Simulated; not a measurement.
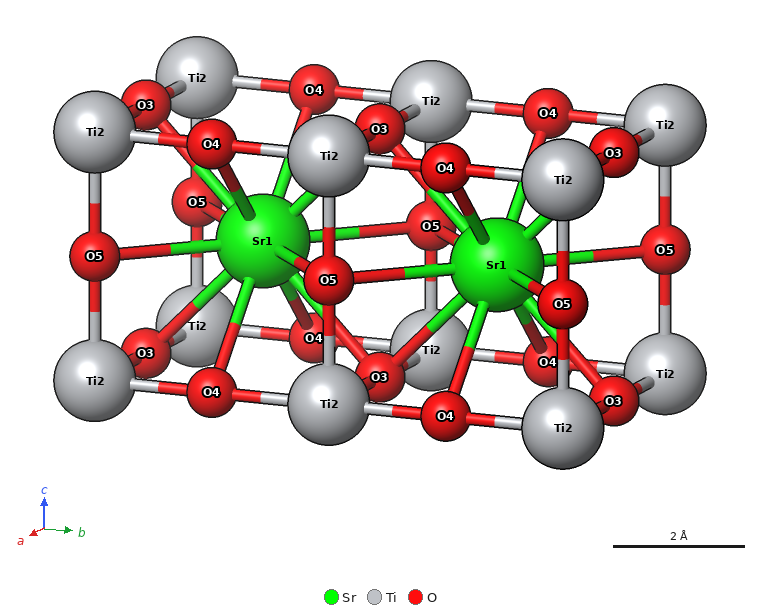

The structure as given in the input (ball-and-stick view of the cell of the calculation, repeated 1 × 2 × 1, seen slightly off an axis; atoms are numbered from 1 in the order of the input).

Run report: SrTiO₃, geometry relaxation

- system: SrTiO₃ (Pm-3m, 5 atoms in the cell)
- method: DFT r2SCAN, scalar-relativistic, plane waves, PAW, no spin polarisation

The structure derives from an entry of the Crystallography Open Database. Figures and captions count atoms from 1; the log counts them from 0 in places.

### The input
```yaml
crystal:
  lattice:
    - [3.902221987, 0.0, 0.0]
    - [0.0, 3.902221987, 0.0]
    - [0.0, 0.0, 3.902221987]
  atoms:
    - { symbol: Sr, position: [0.5, 0.5, 0.5] }
    - { symbol: Ti, position: [0.0, 0.0, 0.0] }
    - { symbol: O, position: [0.5, 0.0, 0.0] }
    - { symbol: O, position: [0.0, 0.5, 0.0] }
    - { symbol: O, position: [0.0, 0.0, 0.5] }
basis:
  ecutwfc: 500
kpoints:
  mp_grid: { grid: [8, 8, 8] }
hamiltonian:
  xc: r2scan
scf:
  occupations: { method: fixed }
output:
  forces: true
  stress: true
  eigenvalues: true
relax:
  adjacent_minimum: "off"
  f_tol: 0.002
  max_steps: 60
  cell: { stress_tol: 0.02, p_target: 0.72 }
```

Run on 2 threads of Intel Xeon @ 2.50GHz (Skylake/Cascade Lake), 189 GiB of memory available, shared host.

Launched with:
```bash
dft run input.yaml --threads 2 --pin off --max-ram 5120MiB --backend cpu --events-out ev --progress --plain --runs-dir out
```

### What the program printed
```
Engine: dft, x86_64-unknown-linux-gnu
Pseudopotentials: kind: paw
Pseudopotential: Sr, paw, valence charge 10, recommended cutoff 500 eV (meta_gga), Sr.paw
Pseudopotential: Ti, paw, valence charge 12, recommended cutoff 500 eV (meta_gga), Ti.paw
Pseudopotential: O, paw, valence charge 6, recommended cutoff 500 eV (meta_gga), O.paw
Functional definition: r2SCAN
  parameter k0 = 0.174
  parameter k1 = 0.065
  parameter a1 = 4.9479
  exchange = r2scan_x(k0 = k0, k1 = k1, a1 = a1)
  correlation = r2scan_c
Crystal: 5 atoms, lattice volume = 59.420 Å³
Basis set: ecut = 500 eV, 1503 PW (Γ), exchange–correlation on 120×120×120 points (64 copies of the dense FFT grid, shifted against one another)
Bands: 25, of which v1, the nominal top of the filled ones, is band 20 counted from 1 (19 counted from 0)
Symmetry: 48 space group operations
Space group: Pm-3m (ITA 221), of the structure as read, at distance tolerance 3.9e-5 Å
k-points: 35 of 512
Non-local potential: Sr, projectors of the file, l = 0: 3, l = 1: 2, l = 2: 2
Non-local potential: Ti, projectors of the file, l = 0: 3, l = 1: 2, l = 2: 3, l = 3: 1
Non-local potential: O, projectors of the file, l = 0: 2, l = 1: 2, l = 2: 1
PAW form: soft (Blöchl's): semilocal exchange-correlation on the pseudo side does not see the compensation charge
PAW frozen core: Sr, regenerated for the run's functional (the file was generated under x = pbe(κ = 0.804, μ = 0.2195149727645171), c = pbe(β = 0.06672455060314922))
PAW frozen core: Ti, regenerated for the run's functional (the file was generated under x = pbe(κ = 0.804, μ = 0.2195149727645171), c = pbe(β = 0.06672455060314922))
PAW frozen core: O, regenerated for the run's functional (the file was generated under x = pbe(κ = 0.804, μ = 0.2195149727645171), c = pbe(β = 0.06672455060314922))
PAW one-centre angular grid: Sr, 302 points (default); XC on 160 Gauss nodes
PAW one-centre angular grid: Ti, 590 points (default); XC on 160 Gauss nodes
PAW one-centre angular grid: O, 302 points (default); XC on 160 Gauss nodes
Initial density: superposition of atomic densities (neutral atoms: chi_scale 0, normalization atom), corrected by the library's trained network
Initial wavefunctions: pseudopotential atomic-orbital guess
Functional: x = r2scan, c = r2scan; τ floored in thin density (d = 2e-4 eV/Å³)
SCF iter   1: F=—  HF=-7774.616313 eV  |F-HF|=—  |Δ(HF+E_count)|=         —  Δρ=2.01e-2  dr2=2.89e-1  dr2_τ=2.53e-1  ethr=1.77e-3  ⟨swp⟩=4.7  Hψ=3765  notcnv=0  defer=72
preconditioner: auto → Resta (q_TF=auto, 2.554 Å⁻¹)  ε∞=4.9  [insulator: Δε(μ)=2.749 eV  Ē_g=13.394 eV  n_scr=18 (ndim 8)  ℏωp=26.4 eV  f_vac=0.000  ε∞_Penn≈4.9]
SCF iter   2: F=—  HF=-7774.725085 eV  |F-HF|=—  |Δ(HF+E_count)|=   1.09e-1  Δρ=8.88e-3  dr2=2.06e-2  dr2_τ=1.33e-2  ethr=7.23e-4  ⟨swp⟩=3.1  Hψ=1989  notcnv=0  defer=54
SCF iter   3: F=—  HF=-7774.723252 eV  |F-HF|=—  |Δ(HF+E_count)|=   1.83e-3  Δρ=3.48e-3  dr2=3.79e-3  dr2_τ=3.78e-4  ethr=5.14e-5  ⟨swp⟩=2.0  Hψ=1365  notcnv=0  defer=84
SCF iter   4: F=—  HF=-7774.723154 eV  |F-HF|=—  |Δ(HF+E_count)|=   9.82e-5  Δρ=1.19e-3  dr2=4.70e-4  dr2_τ=9.13e-5  ethr=9.47e-6  ⟨swp⟩=2.1  Hψ=1258  notcnv=0  defer=92
SCF iter   5: F=—  HF=-7774.723100 eV  |F-HF|=—  |Δ(HF+E_count)|=   5.40e-5  Δρ=2.36e-4  dr2=2.30e-5  dr2_τ=2.07e-6  ethr=1.18e-6  ⟨swp⟩=2.0  Hψ=1225  notcnv=0  defer=88
SCF iter   6: F=—  HF=-7774.723102 eV  |F-HF|=—  |Δ(HF+E_count)|=   2.14e-6  Δρ=6.51e-5  dr2=2.85e-6  dr2_τ=2.08e-7  ethr=5.75e-8  ⟨swp⟩=2.5  Hψ=1469  notcnv=0  defer=41
SCF iter   7: F=-7774.723102 eV  HF=-7774.723102 eV  |F-HF|=3.37e-8  |Δ(HF+E_count)|=   3.45e-7  Δρ=1.10e-5  dr2=7.19e-8  dr2_τ=1.02e-8  ethr=2.50e-10  ⟨swp⟩=10.9  Hψ=5554  notcnv=0
SCF 1 converged in 7 iterations: F = -7774.723102 eV  dr2 = 7.19e-8
  greatest PAW one-centre occupation: 1.000 electrons in one spin orbital (limit 2), on the Ti atom at site 1 (counted from 0), in its partial waves of l = 1
relax step   1: F+E_penalty+E_count = -7774.72310176 eV  Δ(F+E_penalty+E_count) = +0.000e0 eV  max|allowed force component| = 1.445e-29 eV/Å  Δτ_max = 0.0000 Å  P = +0.693 GPa  Ω = 59.420 Å³  (7 SCF iters, dr2 threshold 1.00e-7 eV, accepted)
Crystal: 5 atoms, lattice volume = 59.413 Å³
Initial density: handed on by an earlier stage of this run
Initial wavefunctions: those handed on with the density
iter 1 solved again at ethr=1.49e-10 eV; its pass at ethr=3.10e-3 eV (dr2=5.96e-8 eV) is discarded
SCF iter   1: F=—  HF=-7774.723070 eV  |F-HF|=—  |Δ(HF+E_count)|=         —  Δρ=1.07e-5  dr2=3.78e-8  dr2_τ=5.64e-7  ethr=1.49e-10  ⟨swp⟩=2.0  Hψ=3850  notcnv=0
preconditioner: auto → Resta (q_TF=auto, 2.554 Å⁻¹)  ε∞=5.1  [insulator: Δε(μ)=2.270 eV  Ē_g=12.984 eV  n_scr=18 (ndim 8)  ℏωp=26.4 eV  f_vac=0.000  ε∞_Penn≈5.1]
SCF iter   2: F=—  HF=-7774.723071 eV  |F-HF|=—  |Δ(HF+E_count)|=   5.17e-7  Δρ=5.75e-6  dr2=9.95e-9  dr2_τ=9.98e-10  ethr=9.45e-11  ⟨swp⟩=2.0  Hψ=1540  notcnv=0  defer=1
SCF iter   3: F=—  HF=-7774.723071 eV  |F-HF|=—  |Δ(HF+E_count)|=   4.51e-9  Δρ=4.14e-6  dr2=9.34e-9  dr2_τ=1.19e-9  ethr=2.49e-11  ⟨swp⟩=2.0  Hψ=1365  notcnv=0
SCF iter   4: F=-7774.723071 eV  HF=-7774.723071 eV  |F-HF|=1.47e-10  |Δ(HF+E_count)|=   1.49e-9  Δρ=1.15e-6  dr2=4.19e-10  dr2_τ=4.96e-11  ethr=4.54e-12  ⟨swp⟩=5.1  Hψ=4109  notcnv=0
SCF 2 converged in 4 iterations: F = -7774.723071 eV  dr2 = 4.19e-10
relax step   2: F+E_penalty+E_count = -7774.72307079 eV  Δ(F+E_penalty+E_count) = +3.098e-5 eV  max|allowed force component| = 4.838e-30 eV/Å  Δτ_max = 0.0000 Å  P = +0.718 GPa  Ω = 59.413 Å³  energy of the carried Pulay correction = +3.622e-6 eV  (4 SCF iters, dr2 threshold 1.82e-9 eV, accepted)
Initial wavefunctions: pseudopotential atomic-orbital guess (no wavefunctions were taken with the density)
iter 1 solved again at ethr=2.20e-7 eV; its pass at ethr=3.10e-3 eV (dr2=8.79e-5 eV) is discarded
SCF iter   1: F=—  HF=-7774.723071 eV  |F-HF|=—  |Δ(HF+E_count)|=         —  Δρ=3.01e-6  dr2=3.55e-9  dr2_τ=3.55e-10  ethr=2.20e-7  ⟨swp⟩=4.0  Hψ=6244  notcnv=0  defer=97
eigensolver tolerance schedule: the retry pair's looser diagonalisation over-reported the residual by 24742.35 of it (diagonalisation noise at an unbounded share of the residual, at the tolerance the schedule requests for it); recorded, not acted on — ethr = c·dr2/N_el stays at c = 1.0e-1
preconditioner: auto → Resta (q_TF=auto, 2.554 Å⁻¹)  ε∞=5.1  [insulator: Δε(μ)=2.270 eV  Ē_g=12.987 eV  n_scr=18 (ndim 8)  ℏωp=26.4 eV  f_vac=0.000  ε∞_Penn≈5.1]
SCF iter   2: F=—  HF=-7774.723071 eV  |F-HF|=—  |Δ(HF+E_count)|=   3.29e-7  Δρ=2.31e-6  dr2=2.52e-9  dr2_τ=5.49e-10  ethr=8.88e-12  ⟨swp⟩=4.1  Hψ=2548  notcnv=0  defer=85
SCF iter   3: F=—  HF=-7774.723071 eV  |F-HF|=—  |Δ(HF+E_count)|=  4.81e-10  Δρ=9.12e-7  dr2=4.21e-10  dr2_τ=3.91e-11  ethr=6.30e-12  ⟨swp⟩=2.2  Hψ=1180  notcnv=0  defer=85
SCF iter   4: F=—  HF=-7774.723071 eV  |F-HF|=—  |Δ(HF+E_count)|=  5.55e-11  Δρ=4.63e-7  dr2=1.15e-10  dr2_τ=8.01e-12  ethr=1.05e-12  ⟨swp⟩=2.0  Hψ=1083  notcnv=0  defer=85
SCF iter   5: F=—  HF=-7774.723071 eV  |F-HF|=—  |Δ(HF+E_count)|=  1.82e-12  Δρ=1.99e-7  dr2=1.53e-11  dr2_τ=2.15e-12  ethr=1.00e-12  ⟨swp⟩=2.0  Hψ=1146  notcnv=0  defer=85
SCF iter   6: F=-7774.723071 eV  HF=-7774.723071 eV  |F-HF|=3.64e-12  |Δ(HF+E_count)|=  3.64e-12  Δρ=6.31e-8  dr2=1.70e-12  dr2_τ=1.37e-13  ethr=1.00e-12  ⟨swp⟩=12.8  Hψ=5332  notcnv=0
SCF 3 converged in 6 iterations: F = -7774.723071 eV  dr2 = 1.70e-12
relax step   3: F+E_penalty+E_count = -7774.72307079 eV  Δ(F+E_penalty+E_count) = -1.164e-10 eV  max|allowed force component| = 3.510e-30 eV/Å  Δτ_max = 0.0000 Å  P = +0.718 GPa  Ω = 59.413 Å³  stress off target by 1.69e-3 GPa  SCF on the basis re-selected at this cell (its energy is not comparable with the rows above)  (6 SCF iters)
```

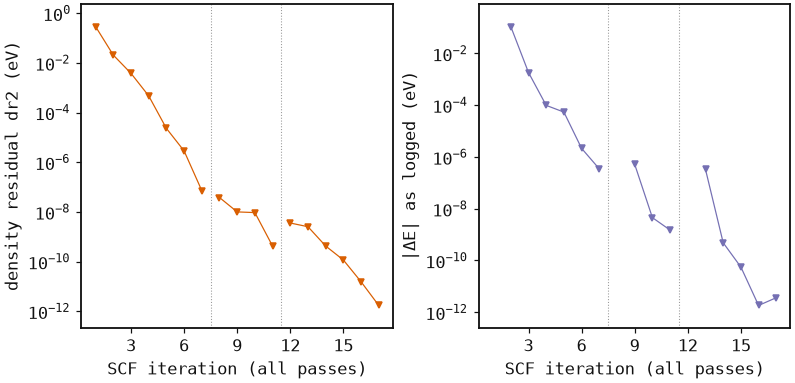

Convergence of the self-consistent field: density residual dr2 and size of the energy change against the SCF iteration. The dotted lines part the SCF passes of the relaxation: geometry steps, rejected trials and re-solves on a re-selected basis. The passes take 7, 4 and 6 iterations.

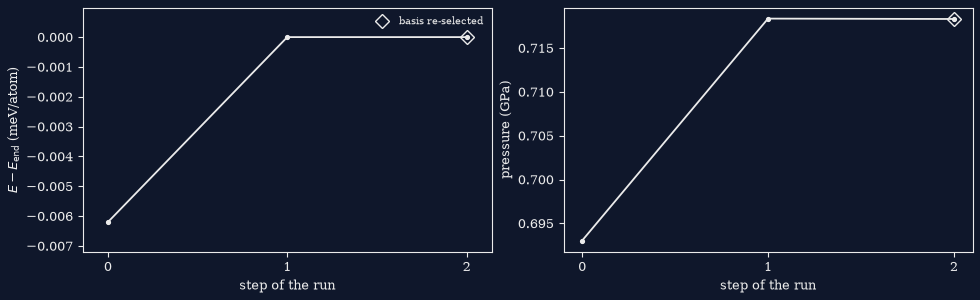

Progress of the relaxation, step by step (the first geometry is step 0 here and step 1 in the log). The atoms keep their places (all moves are under 0.005 Å). The cell stays as it was. The space group stays Pm-3m (No. 221). After 1 geometry step the energy has risen by next to nothing (0.0 meV per atom). With the target pressure of 0.72 GPa, the enthalpy E + pV changes by next to nothing (0.0 meV per atom). All forces vanish by symmetry, so only the cell relaxes. Pressure: 0.69 GPa at the start and 0.72 GPa at the end. A last SCF at the same geometry on a re-selected plane-wave basis shifts the energy by next to nothing (0.0 meV per atom).

```
basis re-selected at this cell: Δ(F+E_penalty+E_count) = -1.164e-10 eV, ΔP = -0.000 GPa vs the last step (what re-selecting the basis moved, of the pressure what is left beyond the Pulay correction that the steps carried, after the strain that the cell walked since its last selection, with what the two solves' SCF thresholds leave and, on support functions, any second-order correction that the steps lacked; it is no measure of the basis error at this ecutwfc). This SCF's stress stands 1.69e-3 GPa from its target on what of the cell is left free (relax.cell.stress_tol is 2.00e-2 GPa) and its largest allowed force component is 3.51e-30 eV/Å (relax.f_tol is 2.00e-3 eV/Å): within both
SCF converged after 6 iterations
Free energy (F): -7774.723071 eV
Harris-Foulkes:  -7774.723071 eV  (|F-HF|=3.64e-12)
Internal energy: -7774.723071 eV  (E = F + TS)
E sigma→0 (E₀):  -7774.723071 eV
Fermi energy:    9.693926 eV
--- Per-component energies (eV) ---
  E_band       = -239.946862
  E_kinetic    = 1052.203592
  E_local      = -2378.994371  (includes V_loc(G=0)·N_el)
  E_nonlocal   = 344.445862
  E_hartree    = 832.738832
  E_xc         = -481.735146
  E_vxc        = -634.482840  (∫ρ·V_xc dr)
  E_paw        = -4249.401683  (= ΣΔE_a)
  E_vpaw       = -327.695972  (= ΣTr[D̂ρ^β])
  E_aug_tail   = 0.003414  (compensation charges beyond the density's cutoff)
  E_vtau       = 39.095734  (kinetic-family band-sum trace: ∫τ·v_τ [+ j·A + Jᵃ·Aᵃ] dr)
  E_ewald      = -2893.488254
  E_core_change = -0.495316  (= ΣΔE_core)
  E_smearing   = -0.000000  (= −TS)
  E_closure    = 0.000000  (closes the sum)
  Σ components = -7774.723071   (vs F -7774.723071, Δ=0.00e0)
--- Forces (eV/Å), atoms counted from 1 ---
  atom   1  Sr    -0.00000000    -0.00000000     0.00000000
  atom   2  Ti     0.00000000     0.00000000    -0.00000000
  atom   3  O      0.00000000    -0.00000000    -0.00000000
  atom   4  O      0.00000000    -0.00000000     0.00000000
  atom   5  O     -0.00000000    -0.00000000    -0.00000000
  max |Σ_I F_I| component: 6.11e-30 eV/Å
--- Stress (GPa, compression-positive) ---
        0.718315      -0.000000       0.000000
       -0.000000       0.718315       0.000000
        0.000000       0.000000       0.718315
  P = ⅓ Tr σ = 0.7183 GPa (7.183 kbar)
--- Band table (eV; the first three rows and the last of 35) ---
  k-point 0: bands = ["-48.9758", "-24.1599", "-24.1599", "-24.1599", "-24.0354", "-8.7387", "-7.7764", "-7.7764", "-5.4144", "-5.4144", "-5.4144", "6.8058", "6.8058", "6.8058", "8.4761", "8.4761", "8.4761", "9.3296", "9.3296", "9.3296", "11.9640", "11.9640", "11.9640", "14.3608", "14.3608"]
  k-point 1: bands = ["-48.9756", "-24.1843", "-24.1595", "-24.1595", "-24.0189", "-8.7328", "-7.7709", "-7.7680", "-5.4073", "-5.4073", "-5.3307", "6.5984", "6.7976", "6.7976", "8.2873", "8.2873", "8.3456", "8.8562", "9.2332", "9.2332", "11.9861", "12.2995", "12.2995", "14.3642", "14.8447"]
  k-point 2: bands = ["-48.9751", "-24.2311", "-24.1584", "-24.1584", "-23.9911", "-8.7658", "-7.7580", "-7.6753", "-5.3900", "-5.3900", "-5.1461", "6.0682", "6.7839", "6.7839", "7.8689", "7.8689", "8.0143", "8.0569", "9.0841", "9.0841", "12.0405", "12.9976", "12.9976", "14.3698", "15.7371"]
  k-point 34: bands = ["-48.9717", "-24.2321", "-24.2321", "-24.2321", "-23.9730", "-7.3927", "-7.3927", "-7.3927", "-5.6770", "-5.6770", "-5.6770", "4.9786", "5.3871", "5.3871", "5.9085", "5.9085", "5.9085", "9.6939", "9.6939", "9.6939", "14.5678", "14.5678", "14.5678", "17.3933", "17.3933"]
--- Relaxed structure (2 steps of the walk, 2 accepted, 1 SCFs on fresh bases) ---
  F+E_penalty+E_count = -7774.72307079 eV   max|allowed force component| = 3.510e-30 eV/Å   (the final SCF, on the basis selected at the relaxed cell)
  cell:  # Å, volume = 59.4126 Å³
    - [3.90204979528503, 2.0061770254033705e-35, 0.0]
    - [2.0061770254033705e-35, 3.90204979528503, 0.0]
    - [0.0, 0.0, 3.90204979528503]
  atoms:
    - { symbol: Sr, position: [0.5, 0.5, 0.5] }
    - { symbol: Ti, position: [6.426393193694577e-38, 4.01649574605911e-40, -9.639589790541868e-39] }
    - { symbol: O, position: [0.5, 4.016495746056606e-40, -1.606598298423645e-39] }
    - { symbol: O, position: [6.426393193694545e-38, 0.5, -1.606598298423645e-39] }
    - { symbol: O, position: [6.426393193694577e-38, 4.01649574605911e-40, 0.5] }
```

### Trajectory as extended XYZ (Å, eV, eV/Å), 3 frames, from step=1 to step=3
```
5
Lattice="3.9022 0.0000 0.0000 0.0000 3.9022 0.0000 0.0000 0.0000 3.9022" Properties=species:S:1:pos:R:3:forces:R:3 step=1 energy=-7774.72310 pressure_GPa=0.69
Sr    1.9511    1.9511    1.9511    0.0000   0.0000   0.0000
Ti    0.0000    0.0000    0.0000    0.0000   0.0000   0.0000
O     1.9511    0.0000    0.0000    0.0000   0.0000   0.0000
O     0.0000    1.9511    0.0000    0.0000   0.0000   0.0000
O     0.0000    0.0000    1.9511    0.0000   0.0000   0.0000
5
Lattice="3.9021 0.0000 0.0000 0.0000 3.9021 0.0000 0.0000 0.0000 3.9021" Properties=species:S:1:pos:R:3:forces:R:3 step=2 energy=-7774.72307 pressure_GPa=0.72
Sr    1.9510    1.9510    1.9510    0.0000   0.0000   0.0000
Ti    0.0000    0.0000    0.0000    0.0000   0.0000   0.0000
O     1.9510    0.0000    0.0000    0.0000   0.0000   0.0000
O     0.0000    1.9510    0.0000    0.0000   0.0000   0.0000
O     0.0000    0.0000    1.9510    0.0000   0.0000   0.0000
5
Lattice="3.9021 0.0000 0.0000 0.0000 3.9021 0.0000 0.0000 0.0000 3.9021" Properties=species:S:1:pos:R:3:forces:R:3 step=3 energy=-7774.72307 pressure_GPa=0.72
Sr    1.9510    1.9510    1.9510    0.0000   0.0000   0.0000
Ti    0.0000    0.0000    0.0000    0.0000   0.0000   0.0000
O     1.9510    0.0000    0.0000    0.0000   0.0000   0.0000
O     0.0000    1.9510    0.0000    0.0000   0.0000   0.0000
O     0.0000    0.0000    1.9510    0.0000   0.0000   0.0000
```

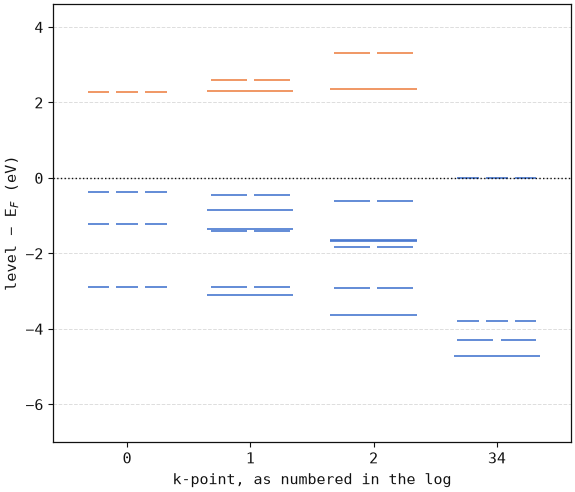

Kohn–Sham levels near the Fermi level (dotted) at the few k-points that the log prints; levels within 0.02 eV of each other stand side by side. Among these points the highest filled and lowest empty levels are 2.27 eV apart, which is the gap on the mesh.

### Summary

```tsv
quantity	value
outcome	converged
space group (tolerance 0.01 Å)	Pm-3m (221)
electrons treated	40
free energy	−7774.7231 eV
Fermi energy	9.694 eV
gap on the k-point mesh	2.27 eV
pressure	0.72 GPa
final volume	59.41 Å³
largest force (length of the vector) at the end	under 0.001 eV/Å
final cell	a = 3.902 Å, b = 3.902 Å, c = 3.902 Å, α = 90.00°, β = 90.00°, γ = 90.00°
wall time	23 s (CPU time 43 s)
peak memory	0.54 GiB
```
